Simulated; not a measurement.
System: Eu₂MgH₆ (amorphous cell), 18 atoms in the cell.

```cif
data_structure
_symmetry_space_group_name_H-M 'P 1'
_symmetry_Int_Tables_number 1
_cell_length_a 6.3289
_cell_length_b 6.3289
_cell_length_c 6.3289
_cell_angle_alpha 90.000
_cell_angle_beta 90.000
_cell_angle_gamma 90.000
_cell_volume 253.51
loop_
_atom_site_label
_atom_site_type_symbol
_atom_site_fract_x
_atom_site_fract_y
_atom_site_fract_z
_atom_site_occupancy
Eu1 Eu 0.47546 0.41411 0.83379 1
Eu2 Eu 0.51426 0.49504 0.36483 1
Eu3 Eu 0.06015 0.81051 0.10626 1
Eu4 Eu 0.99960 0.28722 0.16605 1
H1 H 0.18615 0.11121 0.87357 1
H2 H 0.84903 0.54639 0.95064 1
H3 H 0.59268 0.17250 0.57786 1
H4 H 0.87551 0.58593 0.31907 1
H5 H 0.26751 0.52998 0.09951 1
H6 H 0.63406 0.25688 0.11807 1
H7 H 0.29829 0.78287 0.36586 1
H8 H 0.68258 0.64800 0.63964 1
H9 H 0.99077 0.01608 0.40871 1
H10 H 0.22682 0.31662 0.53554 1
H11 H 0.72348 0.23337 0.57946 1
H12 H 0.20186 0.69802 0.75162 1
Mg1 Mg 0.96518 0.52427 0.64088 1
Mg2 Mg 0.23482 0.99294 0.58639 1
```

DFT PBE, scalar-relativistic, plane waves, PAW, spin-polarised, 2×2×2 k mesh, 420 eV cutoff.

How will the Eu f shell be filled?

Counting eigenvalues over 0.6 as filled, Eu (atom A) has 7 filled f states (f⁷), 7 up and 0 down; the eigenvalues sum to 6.8; Eu (atom B) has 7 filled f states (f⁷), 7 up and 0 down; the eigenvalues sum to 6.8; Eu (atom C) has 7 filled f states (f⁷), 7 up and 0 down; the eigenvalues sum to 6.9.

The run may have settled in a state above the lowest, so this need not be the ground state. The atoms aren't at rest in this cell (largest force 0.7 eV/Å), so the relaxed material can differ. Spin-orbit coupling is left out, which matters for Eu. Open shells can settle in several states, and this one need not be the lowest.

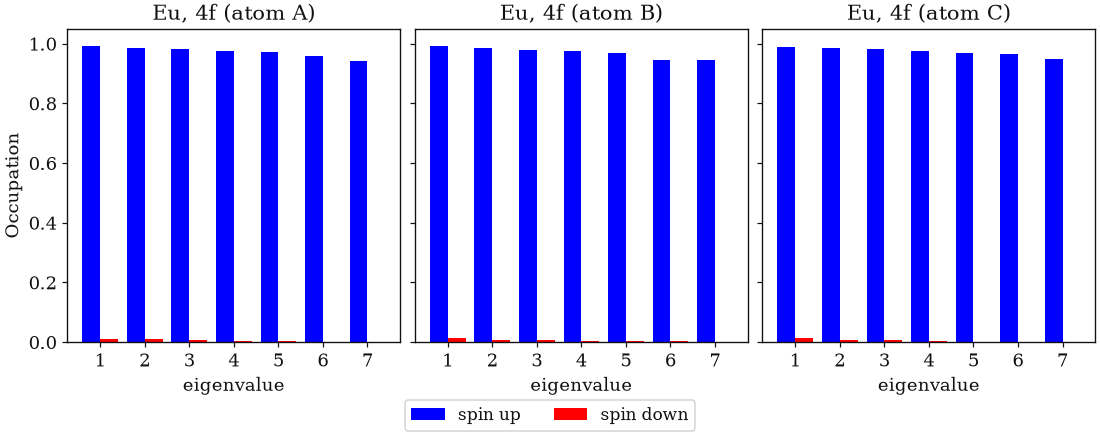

Eigenvalues of the local occupation matrix of the f shell, one panel for each unlike atom (Löwdin-orthogonalised atomic projectors).

The PBE single point behind this (18 atoms in its input) took 30 s (wall time) on 8 threads of Arm Neoverse V1, with a peak memory of 1.7 GiB. The command was `dft run input.yaml --threads 8 --pin off --max-ram 14336MiB --backend cpu --events-out ev --progress --plain --runs-dir out`. The host was shared, and the program was a development build.
